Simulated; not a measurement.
**Ti2FeS4: structure and electronic properties**

Aim: for Ti2FeS4, find the equilibrium cell and compute bands, density of states and charges.

The COD entry's cell or inner coordinates are ideal or old and differ from later refinements, so a difference from it is no clean test against experiment.

Program: an electronic-structure code. Level of theory: DFT PBE, scalar-relativistic, plane waves, PAW. These are calculated values, not measurements.

**Experimental background.**

The measurements were made on powders synthesised from the elements. Rietveld refinement of X-ray data gives a = 5.949, b = 3.418 and c = 11.509 Å, each ± 0.001 Å, with β = 90.22° [1]. These axes belong to the I2/m setting and must be transformed before comparison with a standard C2/m cell. Earlier cells quoted in the same work have slightly shorter a and c and longer b [1]. The differences stay below half a percent but far exceed the stated uncertainty, so they set the fairer tolerance for a calculation.

The refined positions put Fe and Ti in adjacent metal layers 2.915 Å apart, and Ti atoms within their own layer 3.366 Å apart [1].

Mössbauer spectra show magnetic order setting in at 145 ± 5 K [1]. Earlier susceptibility work, quoted there, found antiferromagnetism with a Néel temperature a few kelvin lower [1]. The room-temperature centre shift, 0.78 ± 0.01 mm/s relative to metallic iron, is assigned to high-spin Fe²⁺ with a localised moment [1]. At 77 K, in the ordered state, the quadrupole splitting is −0.64 ± 0.01 mm/s and the mean hyperfine field only 2.5 ± 0.2 T [1]. The source proposes that a spin density wave on the Ti atoms opposes the field at iron [1]. That remains a hypothesis: orbital and dipolar terms can also offset the contact field in high-spin Fe²⁺, so the small field should not be converted directly into an iron moment.

Sources

[1] "Blocking of iron magnetic moments and Spin density wave in FeTi2S4 and Fe2TiS4" (2018, arXiv:1808.03362)

The runs below aren't set against these values.

## 1. The system as given

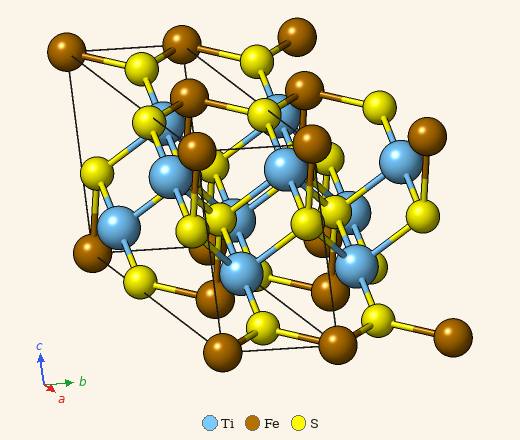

The starting structure, seen slightly off an axis (titanium blue, iron orange, sulfur yellow). 1×2×1 cells are drawn. Atoms on the faces are drawn again on the opposite ones. The cell drawn here is the conventional one.

As a file:

```cif
data_structure
_symmetry_space_group_name_H-M 'P 1'
_symmetry_Int_Tables_number 1
_cell_length_a 6.8876
_cell_length_b 6.8876
_cell_length_c 5.9530
_cell_angle_alpha 115.508
_cell_angle_beta 115.508
_cell_angle_gamma 28.896
_cell_volume 122.23
loop_
_atom_site_label
_atom_site_type_symbol
_atom_site_fract_x
_atom_site_fract_y
_atom_site_fract_z
_atom_site_occupancy
Ti1 Ti 0.25000 0.25000 0.25000 1
Ti2 Ti 0.75000 0.75000 0.75000 1
Fe1 Fe 0.00000 0.00000 0.00000 1
S1 S 0.37500 0.37500 0.04167 1
S2 S 0.62500 0.62500 0.95833 1
S3 S 0.87500 0.87500 0.54167 1
S4 S 0.12500 0.12500 0.45833 1
```

The structure comes from the Crystallography Open Database.

## 2. Quick check of gap, pressure and forces

Contents of input.yaml:

```yaml
crystal:
  lattice:
    - [6.6697945058, -1.7185, 0.0]
    - [6.6697945058, 1.7185, 0.0]
    - [-2.6473131945, 0.0, 5.3319735418]
  atoms:
    - { symbol: Ti, position: [0.25, 0.25, 0.25], spin: 1.0 }
    - { symbol: Ti, position: [0.75, 0.75, 0.75], spin: 1.0 }
    - { symbol: Fe, position: [0.0, 0.0, 0.0], spin: 4.0 }
    - { symbol: S, position: [0.375, 0.375, 0.04167] }
    - { symbol: S, position: [0.625, 0.625, 0.95833] }
    - { symbol: S, position: [0.875, 0.875, 0.54167] }
    - { symbol: S, position: [0.125, 0.125, 0.45833] }
basis:
  ecutwfc: 420
kpoints:
  mp_grid: { grid: [6, 6, 4] }
hamiltonian:
  xc: pbe
scf:
  occupations: { method: gaussian, width: 0.1 }
  lower_state_search: "off"
output:
  forces: true
  stress: true
  eigenvalues: true
  populations: true
magnetization:
  spin_polarized: true
```

Command:

```sh
dft run input.yaml --threads 2 --pin off --max-ram 5120MiB --backend cpu --events-out ev --progress --plain --runs-dir out
```

The program printed (excerpt; [...] marks lines left out):

```text
Warning: RAYON_NUM_THREADS=2 ignored (pool sized by the plan → 2); use --threads N
[...]
Pseudopotentials: kind: paw
Pseudopotential: Ti, paw, valence charge 12, recommended cutoff 420 eV (normal), Ti.paw
Pseudopotential: Fe, paw, valence charge 16, recommended cutoff 420 eV (normal), Fe.paw
Pseudopotential: S, paw, valence charge 6, recommended cutoff 420 eV (normal), S.paw
Functional definition: PBE
[...]
Crystal: 7 atoms, lattice volume = 122.231 Å³
Basis set: ecut = 420 eV, 2359 PW (Γ), FFT grids on a1−a2, a2, a3, exchange–correlation on 48×96×80 points (8 copies of the dense FFT grid, shifted against one another)
Bands: 42, of which v1, the nominal top of the filled ones, is band 32 counted from 1 (31 counted from 0)
[...]
  atom   5  S     -0.01585066     0.00000000     0.01703782
  atom   6  S     -0.29655785    -0.00000000     0.10236262
  atom   7  S      0.29655785     0.00000000    -0.10236262
[...]
--- Stress (GPa, compression-positive) ---
       -4.769227       0.000000      -1.521918
        0.000000      -4.140933       0.000000
       -1.521918       0.000000      -5.280343
  P = ⅓ Tr σ = -4.7302 GPa (-47.302 kbar)
--- Band table (eV; the first three rows and the last of 94) ---
[...]
--- Löwdin populations: 7 sites ---
  site symbol       q [e]    m [muB]
     0     Ti     11.3243    -0.3729
     1     Ti     11.3243    -0.3729
     2     Fe     15.2646     2.8363
     3      S      6.4132     0.0900
     4      S      6.4132     0.0900
     5      S      6.3929     0.0659
     6      S      6.3929     0.0659
  spilling = 0.007418 (of n_electrons = 64.000000)
```

It took 43 s on 2 threads of Arm Neoverse V1, shared host; peak memory 0.65 GiB.

By site:

```csv
atom,moment in the atom's sphere (μB),Löwdin electrons
Ti1,-0.27,11.32
Ti2,-0.27,11.32
Fe3,2.80,15.26
S4,0.05,6.41
S5,0.05,6.41
S6,0.04,6.39
S7,0.04,6.39
```

The Löwdin counts miss 0.48 of the 64 electrons, which the atomic orbitals do not span, so they are no charges.

From the probe: pressure -4.7 GPa, largest force 0.66 eV/Å, gap on this mesh none (metal). Stress or forces are large, so a loose relaxation on a coarse mesh comes first.

[end of part 1 of 4]
